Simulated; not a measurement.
MnO2: field-gradient calculation

MnO2 (6 atoms in the cell), computed with DFT, PBE, plane waves, PAW, spin-polarised.

The structure derives from an entry of the Crystallography Open Database. Figures and captions count atoms from 1; the log counts them from 0 in places.

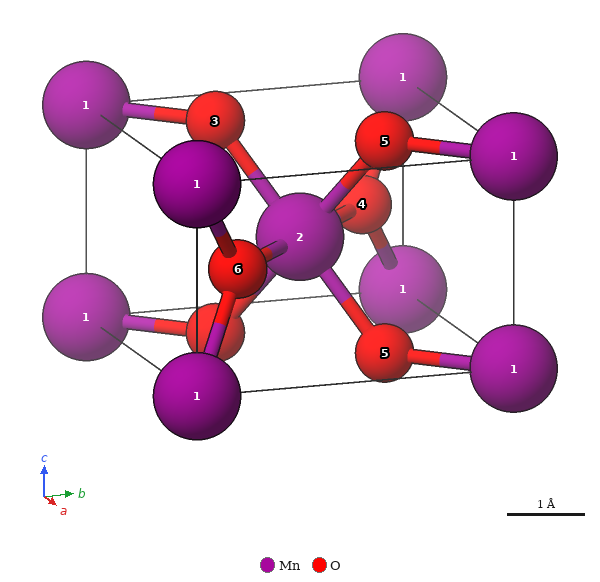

The structure (ball-and-stick view of the cell of the calculation, seen slightly off an axis; atoms are numbered from 1 in the order of the input).

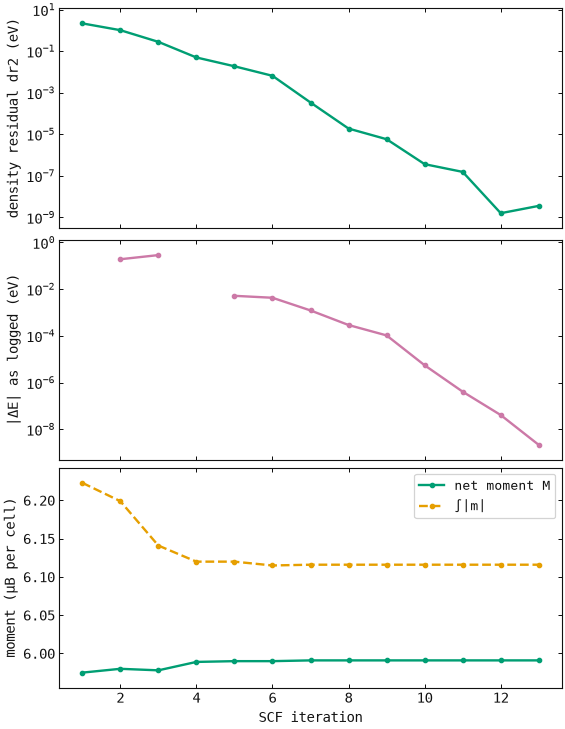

Convergence of the self-consistent field: density residual dr2, size of the energy change and magnetic moment against the SCF iteration. The residual comes down, with one marked jump up, by a factor of about 2.5, at step 13. The net moment stays at 6.0 μB per cell.

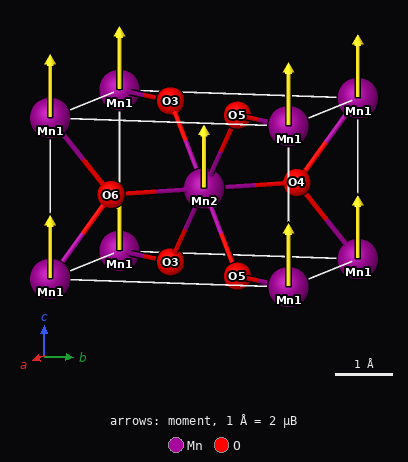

Magnetic moments of the sites as yellow arrows (ball-and-stick view of the cell of the calculation, seen slightly off an axis; atoms are numbered from 1 in the order of the input); small moments hardly show. The run is collinear, so the axis drawn is arbitrary. Site moments: Mn1, Mn2 (2.37 μB); all 4 O atoms (0.10 μB). They are counted near the atoms and needn't add up to the moment of the cell.

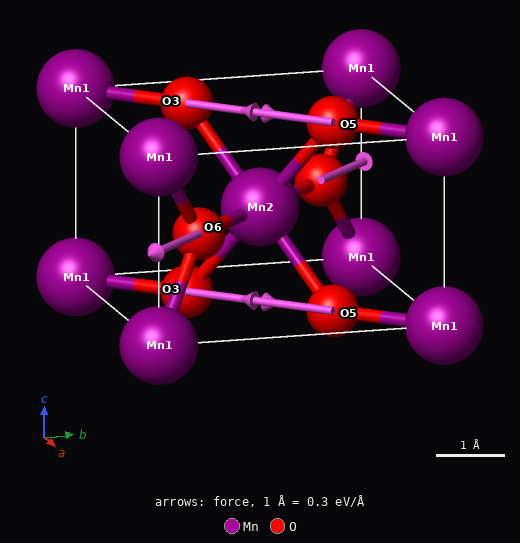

Forces on the atoms as pink arrows (ball-and-stick view of the cell of the calculation, seen slightly off an axis; atoms are numbered from 1 in the order of the input). The largest act on all 4 O atoms (0.47 eV/Å). The geometry is not a stationary point of this energy.

The input that produced these results follows, with the program's output.

## Input
```yaml
crystal:
  lattice:
    - [4.396, 0.0, 0.0]
    - [0.0, 4.396, 0.0]
    - [0.0, 0.0, 2.871]
  atoms:
    - { symbol: Mn, position: [0.0, 0.0, 0.0], spin: 3.0 }
    - { symbol: Mn, position: [0.5, 0.5, 0.5], spin: 3.0 }
    - { symbol: O, position: [0.302, 0.302, 0.0] }
    - { symbol: O, position: [0.198, 0.802, 0.5] }
    - { symbol: O, position: [0.698, 0.698, 0.0] }
    - { symbol: O, position: [0.802, 0.198, 0.5] }
magnetization:
  spin_polarized: true
kpoints:
  mp_grid: { grid: [8, 8, 11] }
scf:
  occupations: { method: fermi_dirac, width: 0.05 }
hamiltonian:
  xc: pbe
  pseudopotentials: { kind: paw }
output:
  forces: true
  stress: true
  populations: true
  efg:
    quadrupole_moments_barn: { Mn: 0.33, O: -0.02558 }
    contact_densities: true
basis:
  xc_grid: 3
```

Launch command:
```bash
dft run input.yaml --threads 1 --pin off --max-ram 3072MiB --backend cpu --events-out ev --progress --plain --runs-dir out
```

## Output
```
Engine: dft, aarch64-unknown-linux-gnu
Pseudopotentials: kind: paw
Pseudopotential: Mn, paw, valence charge 15, recommended cutoff 420 eV (normal), Mn.paw
Pseudopotential: O, paw, valence charge 6, recommended cutoff 420 eV (normal), O.paw
Functional definition: PBE
  parameter kappa = 0.804
  parameter beta = 0.06672455060314922
  exchange = pbe_x(kappa = kappa, mu = beta*pi^2/3)
  correlation = pbe_c(beta = beta)
Crystal: 6 atoms, lattice volume = 55.482 Å³
Basis set: ecut = 420 eV, 1073 PW (Γ), exchange–correlation on 90×90×60 points (27 copies of the dense FFT grid, shifted against one another)
Bands: 36, of which v1, the nominal top of the filled ones, is band 27 counted from 1 (26 counted from 0)
Symmetry: 16 space group operations
Space group: P42/mnm (ITA 136), of the structure as read, at distance tolerance 3.8e-5 Å
Magnetic group: BNS 136.495 (UNI 1155), of the structure as read, at distance tolerance 3.8e-5 Å
k-points: 90 of 704
Non-local potential: Mn, projectors of the file, l = 0: 3, l = 1: 2, l = 2: 3, l = 3: 1
Non-local potential: O, projectors of the file, l = 0: 2, l = 1: 2, l = 2: 1
PAW form: soft (Blöchl's): semilocal exchange-correlation on the pseudo side does not see the compensation charge
PAW one-centre angular grid: Mn, 590 points (default); XC on 64 Gauss nodes
PAW one-centre angular grid: O, 110 points (default); XC on 64 Gauss nodes
Initial density: superposition of atomic densities (chi_scale 0.1, normalization cell, long waves kept (reshape's long-wave potential 0.00 eV rms))
Starting moments: Σ|m| = 6 μB on 2 of 6 sites
Initial wavefunctions: pseudopotential atomic-orbital guess
Functional: x = pbe(κ = 0.804, μ = 0.2195149727645171), c = pbe(β = 0.06672455060314922)
SCF iter   1: F=—  HF=-10066.897235 eV  |F-HF|=—  |Δ(HF+E_count)|=         —  Δρ=6.92e-2 (↑6.92e-2 ↓2.78e-2)  dr2=2.19e0  dr2_m=6.73e-1  M=5.975 μB ∫|m|=6.223 μB  β_m=0.30  ethr=3.10e-3  ⟨swp⟩=5.6  Hψ=22196  notcnv=0
Mixer restart at iter 1: flushing history
preconditioner: auto → Kerker (q_TF=auto, 2.716 Å⁻¹)  [metal: Δε(μ)=0.016 eV  Ē_g=10.892 eV  σ=0.050 eV  W_gap=0.08  n_scr=18 (ndim 8)  ℏωp=30.7 eV  f_vac=0.000  D(μ)=2.33/eV (n_scr^D=18)]
spin=Collinear: Kerker preconditioning applied to the charge; magnetization (m = ρ↑ − ρ↓) channel mixes plain (no charge-response kernel on spin).
SCF iter   2: F=—  HF=-10067.087502 eV  |F-HF|=—  |Δ(HF+E_count)|=   1.90e-1  Δρ=4.60e-2 (↑4.60e-2 ↓2.19e-2)  dr2=1.03e0  dr2_m=3.23e-1  M=5.980 μB ∫|m|=6.199 μB  β_m=0.58  ethr=3.10e-3  ⟨swp⟩=2.0  Hψ=9225  notcnv=0  defer=233
SCF iter   3: F=—  HF=-10067.373037 eV  |F-HF|=—  |Δ(HF+E_count)|=   2.86e-1  Δρ=1.38e-2 (↑9.22e-3 ↓1.38e-2)  dr2=2.82e-1  dr2_m=1.85e-2  M=5.978 μB ∫|m|=6.141 μB  β_m=0.63  ethr=1.91e-3  ⟨swp⟩=2.9  Hψ=12857  notcnv=0  defer=233
SCF iter   4: F=—  HF=-10067.379596 eV  |F-HF|=—  |Δ(HF+E_count)|=         —  Δρ=8.28e-3 (↑8.28e-3 ↓3.81e-3)  dr2=4.99e-2  dr2_m=7.10e-3  M=5.989 μB ∫|m|=6.120 μB  β_m=0.63  ethr=5.22e-4  ⟨swp⟩=2.4  Hψ=10785  notcnv=0  defer=262
Mixer restart at iter 4: flushing history
SCF iter   5: F=—  HF=-10067.384760 eV  |F-HF|=—  |Δ(HF+E_count)|=   5.16e-3  Δρ=2.62e-3 (↑2.58e-3 ↓2.62e-3)  dr2=1.88e-2  dr2_m=6.49e-4  M=5.990 μB ∫|m|=6.120 μB  β_m=0.78  ethr=9.24e-5  ⟨swp⟩=3.0  Hψ=12340  notcnv=0  defer=262
SCF iter   6: F=—  HF=-10067.389016 eV  |F-HF|=—  |Δ(HF+E_count)|=   4.26e-3  Δρ=2.27e-3 (↑2.27e-3 ↓1.48e-3)  dr2=6.53e-3  dr2_m=1.45e-4  M=5.990 μB ∫|m|=6.115 μB  β_m=0.80  ethr=3.49e-5  ⟨swp⟩=2.4  Hψ=9264  notcnv=0  defer=262
SCF iter   7: F=—  HF=-10067.390238 eV  |F-HF|=—  |Δ(HF+E_count)|=   1.22e-3  Δρ=6.10e-4 (↑6.10e-4 ↓4.99e-4)  dr2=3.38e-4  dr2_m=8.59e-5  M=5.991 μB ∫|m|=6.116 μB  β_m=0.90  ethr=1.21e-5  ⟨swp⟩=2.5  Hψ=12409  notcnv=0  defer=262
SCF iter   8: F=—  HF=-10067.390528 eV  |F-HF|=—  |Δ(HF+E_count)|=   2.90e-4  Δρ=1.37e-4 (↑1.37e-4 ↓9.58e-5)  dr2=1.88e-5  dr2_m=5.17e-7  M=5.991 μB ∫|m|=6.116 μB  β_m=0.84  ethr=6.26e-7  ⟨swp⟩=2.0  Hψ=9903  notcnv=0  defer=262
SCF iter   9: F=—  HF=-10067.390632 eV  |F-HF|=—  |Δ(HF+E_count)|=   1.04e-4  Δρ=6.77e-5 (↑4.72e-5 ↓6.77e-5)  dr2=5.78e-6  dr2_m=2.06e-7  M=5.991 μB ∫|m|=6.116 μB  β_m=0.92  ethr=3.48e-8  ⟨swp⟩=2.0  Hψ=9388  notcnv=0  defer=262
SCF iter  10: F=—  HF=-10067.390638 eV  |F-HF|=—  |Δ(HF+E_count)|=   5.47e-6  Δρ=1.40e-5 (↑1.40e-5 ↓1.36e-5)  dr2=3.63e-7  dr2_m=8.17e-10  M=5.991 μB ∫|m|=6.116 μB  β_m=0.96  ethr=1.07e-8  ⟨swp⟩=2.0  Hψ=9852  notcnv=0  defer=262
SCF iter  11: F=—  HF=-10067.390638 eV  |F-HF|=—  |Δ(HF+E_count)|=   4.05e-7  Δρ=1.16e-5 (↑6.93e-6 ↓1.16e-5)  dr2=1.54e-7  dr2_m=4.29e-9  M=5.991 μB ∫|m|=6.116 μB  β_m=0.98  ethr=6.72e-10  ⟨swp⟩=2.0  Hψ=9814  notcnv=0  defer=262
SCF iter  12: F=—  HF=-10067.390638 eV  |F-HF|=—  |Δ(HF+E_count)|=   4.05e-8  Δρ=1.32e-6 (↑1.32e-6 ↓8.03e-7)  dr2=1.58e-9  dr2_m=1.99e-10  M=5.991 μB ∫|m|=6.116 μB  β_m=0.96  ethr=2.86e-10  ⟨swp⟩=2.3  Hψ=9543  notcnv=0  defer=262
SCF iter  13: F=-10067.390638 eV  HF=-10067.390638 eV  |F-HF|=3.03e-9  |Δ(HF+E_count)|=   2.13e-9  Δρ=1.69e-6 (↑1.01e-6 ↓1.69e-6)  dr2=3.56e-9  dr2_m=8.09e-11  M=5.991 μB ∫|m|=6.116 μB  ethr=2.92e-12  ⟨swp⟩=5.5  Hψ=22503  notcnv=0
SCF 1 converged in 13 iterations: F = -10067.390638 eV  dr2 = 3.56e-9
  greatest PAW one-centre occupation: 1.000 electrons in one spin orbital (limit 2), on the Mn atom at site 1 (counted from 0), in its partial waves of l = 0
WARN: an SCF from antiferromagnetic starting moments (-3.00, 3.00, 0.00, 0.00, 0.00, 0.00 Bohr magnetons, atom by atom) was not made, by what the run has read of turns of its moments that order reads lower: the deck asks for what bars it, or types moments that do (magnetization.spin_polarized, in the input reference, names some of the keys), or the run goes by scf.lower_state_search: light, the default, which as a rule tries one only behind a close that has lost an order of both signs, or on which an open d or half-filled 4f shell of a PAW file has lost a moment that was set nearer to Hund's than to what is left; or, under a Hubbard U, one that names an f shell that the input leaves bare beside given moments, or a larger moment for a shell of low spin that is given one. standard, with a start from the atoms, tries one behind each close (in a relaxation, ahead of its steps or at their end). To set out from that order, type those moments (crystal.atoms[].spin; where shells were raised to Hund's moment, beside crystal.symmetry.detect: false) under scf.lower_state_search: light. The bands of the close that named these starting moments, or of the one ahead of a search that led to it (under cold or Methfessel-Paxton smearing those of the Gaussian ahead of it) read a cost of -417.28 meV for the turn to them, carried on from a small turn (-417.28 by the pairs of d shells alone)
SCF converged after 13 iterations
Magnetization: 5.9909 μB (29.9955 up, 24.0045 down)
Absolute magnetization: 6.1327 μB (∫|ρ↑−ρ↓|, with the PAW one-centre terms)
Spin contamination: 0.0526 ħ² per cell (⟨S²⟩ above its minimum at these occupations)
Per-site moments (μB) at R_I (Å): [(2.3711248477895928, 0.774468177325434), (2.371124847789592, 0.774468177325434), (0.10386976531990397, 0.774468177325434), (0.10386976531990424, 0.774468177325434), (0.10386976531990404, 0.7744681773254342), (0.10386976531990415, 0.774468177325434)]
Free energy (F): -10067.390638 eV
Harris-Foulkes:  -10067.390638 eV  (|F-HF|=3.03e-9)
Internal energy: -10067.387331 eV  (E = F + TS)
E sigma→0 (E₀):  -10067.388984 eV
Entropy (-TS):   -0.003307 eV (-0.551 meV/atom)
Fermi energy:    11.035417 eV
--- Per-component energies (eV) ---
  E_band       = -581.204985
  E_kinetic    = 1300.176798
  E_local      = -5446.245497  (includes V_loc(G=0)·N_el)
  E_nonlocal   = 665.995085
  E_hartree    = 2141.873449
  E_xc         = -521.243988
  E_vxc        = -666.134934  (∫ρ·V_xc dr)
  E_paw        = -3221.298264  (= ΣΔE_a)
  E_vpaw       = -718.749871  (= ΣTr[D̂ρ^β])
  E_aug_tail   = 0.009824  (compensation charges beyond the density's cutoff)
  E_ewald      = -4986.654736
  E_smearing   = -0.003307  (= −TS)
  E_closure    = 0.000000  (closes the sum)
  Σ components = -10067.390638   (vs F -10067.390638, Δ=0.00e0)
--- Forces (eV/Å), atoms counted from 1 ---
  atom   1  Mn     0.00000000    -0.00000000     0.00000000
  atom   2  Mn    -0.00000000    -0.00000000    -0.00000000
  atom   3  O      0.33245966     0.33245966    -0.00000000
  atom   4  O     -0.33245966     0.33245966     0.00000000
  atom   5  O     -0.33245966    -0.33245966     0.00000000
  atom   6  O      0.33245966    -0.33245966    -0.00000000
  max |Σ_I F_I| component: 1.67e-16 eV/Å
--- Stress (GPa, compression-positive) ---
        6.429596       0.000000       0.000000
        0.000000       6.429596       0.000000
        0.000000       0.000000       3.192446
  P = ⅓ Tr σ = 5.3505 GPa (53.505 kbar)
--- PAW observables at the nuclei: V_zz in 10²¹ V/m², potentials from the cell's mean, atoms counted from 1 ---
  atom   1  Mn V_zz =    -2.506273   η = 0.3108   by run symmetry: allowed   C_q = -19.9985 MHz
            electrostatic potential = -3028.544422 V   contact ρ = 87801.120620 e/Å³   contact ρ_s (e/Å³): all electrons -1.807138, valence +4.113195
  atom   2  Mn V_zz =    -2.506273   η = 0.3108   by run symmetry: allowed   C_q = -19.9985 MHz
            electrostatic potential = -3028.544422 V   contact ρ = 87801.120620 e/Å³   contact ρ_s (e/Å³): all electrons -1.807138, valence +4.113195
  atom   3  O  V_zz =   -10.724951   η = 0.3035   by run symmetry: allowed   C_q = +6.6336 MHz
            electrostatic potential = -625.167613 V   contact ρ = 2157.509181 e/Å³   contact ρ_s (e/Å³): all electrons +0.083173, valence +0.248795
  atom   4  O  V_zz =   -10.724951   η = 0.3035   by run symmetry: allowed   C_q = +6.6336 MHz
            electrostatic potential = -625.167613 V   contact ρ = 2157.509181 e/Å³   contact ρ_s (e/Å³): all electrons +0.083173, valence +0.248795
  atom   5  O  V_zz =   -10.724951   η = 0.3035   by run symmetry: allowed   C_q = +6.6336 MHz
            electrostatic potential = -625.167613 V   contact ρ = 2157.509181 e/Å³   contact ρ_s (e/Å³): all electrons +0.083173, valence +0.248795
  atom   6  O  V_zz =   -10.724951   η = 0.3035   by run symmetry: allowed   C_q = +6.6336 MHz
            electrostatic potential = -625.167613 V   contact ρ = 2157.509181 e/Å³   contact ρ_s (e/Å³): all electrons +0.083173, valence +0.248795
--- Band table (eV; the first three rows and the last of 180) ---
  k-point 0 ↑: bands = ["-71.0094", "-71.0066", "-39.7538", "-39.7453", "-39.6830", "-39.6830", "-39.6166", "-39.6166", "-9.1101", "-7.2254", "-6.8791", "-6.8791", "2.8621", "3.5449", "4.1350", "5.1315", "5.1315", "6.8247", "6.8247", "7.3986", "8.1078", "8.2876", "8.4001", "8.4001", "8.4840", "9.2791", "9.6936", "9.6936", "10.2457", "10.8359", "10.8967", "13.6230", "13.6230", "14.5756", "18.6036", "21.8874"]
  k-point 1 ↑: bands = ["-71.0086", "-71.0059", "-39.7622", "-39.7541", "-39.6814", "-39.6814", "-39.6162", "-39.6162", "-9.0291", "-7.2019", "-6.8922", "-6.8922", "2.9758", "3.6222", "4.2289", "5.0445", "5.0445", "6.9902", "6.9902", "7.0117", "7.8607", "8.1894", "8.1894", "8.2977", "8.5776", "9.2869", "9.8620", "9.8620", "10.1434", "10.7989", "11.0660", "13.4510", "13.4510", "14.4561", "18.8833", "22.2358"]
  k-point 2 ↑: bands = ["-71.0066", "-71.0043", "-39.7847", "-39.7776", "-39.6773", "-39.6773", "-39.6150", "-39.6150", "-8.7978", "-7.1492", "-6.9276", "-6.9276", "3.2983", "3.8340", "4.5068", "4.9072", "4.9072", "6.2583", "7.2401", "7.3208", "7.3208", "7.7566", "7.7566", "8.2909", "8.6513", "9.2963", "9.8869", "10.1736", "10.1736", "10.6902", "11.4241", "13.0874", "13.0874", "14.0964", "19.6377", "23.1218"]
  k-point 89 ↓: bands = ["-67.9297", "-67.9297", "-36.8765", "-36.8765", "-36.6720", "-36.6720", "-36.6237", "-36.6237", "-7.0935", "-7.0935", "-6.9613", "-6.9613", "4.4025", "4.4025", "4.8352", "4.8352", "6.0976", "6.0976", "6.8474", "6.8474", "9.0063", "9.0063", "9.5380", "9.5380", "12.1701", "12.1701", "12.1705", "12.1705", "12.4810", "12.4810", "14.0436", "14.0436", "14.4427", "14.4427", "22.9066", "22.9066"]
--- Löwdin populations: 6 sites ---
  site symbol       q [e]    m [muB]
     0     Mn     13.6258     2.6805
     1     Mn     13.6258     2.6805
     2      O      6.6390     0.1476
     3      O      6.6390     0.1476
     4      O      6.6390     0.1476
     5      O      6.6390     0.1476
  spilling = 0.003568 (of n_electrons = 54.000000)
```

## File populations.tsv
```
# site	symbol	l	j	q_up	q_dn
# orbitals = lowdin
# n_electrons = 54.000000
# spilling = 0.003568
0	Mn	0_3S	-	0.999318	0.999379
0	Mn	0_4S	-	0.211532	0.193285
0	Mn	1_3P	-	2.997162	2.997131
0	Mn	2_3D	-	3.945096	1.282846
1	Mn	0_3S	-	0.999318	0.999379
1	Mn	0_4S	-	0.211532	0.193285
1	Mn	1_3P	-	2.997162	2.997131
1	Mn	2_3D	-	3.945096	1.282846
2	O	0_2S	-	0.895782	0.891040
2	O	1_2P	-	2.497498	2.354632
3	O	0_2S	-	0.895782	0.891040
3	O	1_2P	-	2.497498	2.354632
4	O	0_2S	-	0.895782	0.891040
4	O	1_2P	-	2.497498	2.354632
5	O	0_2S	-	0.895782	0.891040
5	O	1_2P	-	2.497498	2.354632
```

## Summary

```csv
quantity,value
outcome,converged
space group (tolerance 0.01 Å),P4₂/mnm (136)
electrons treated,54
free energy,−10067.3906 eV
Fermi energy,11.035 eV
net moment of the cell,5.99 μB
integrated absolute moment,6.13 μB
pressure,5.35 GPa
field gradient V_zz (10²¹ V/m²),"Mn −2.51, Mn −2.51, O −10.72, O −10.72, O −10.72, O −10.72"
largest force (length of the vector),0.470 eV/Å
hardware,"1 thread of Arm Neoverse V2, 112 GiB of memory available, shared host"
wall time,33 s
peak memory,0.59 GiB
```

Settings chosen away from the usual ones: basis.xc_grid = 3. The electronic state found may not be the lowest one. The program warns: another magnetic order may lie lower.
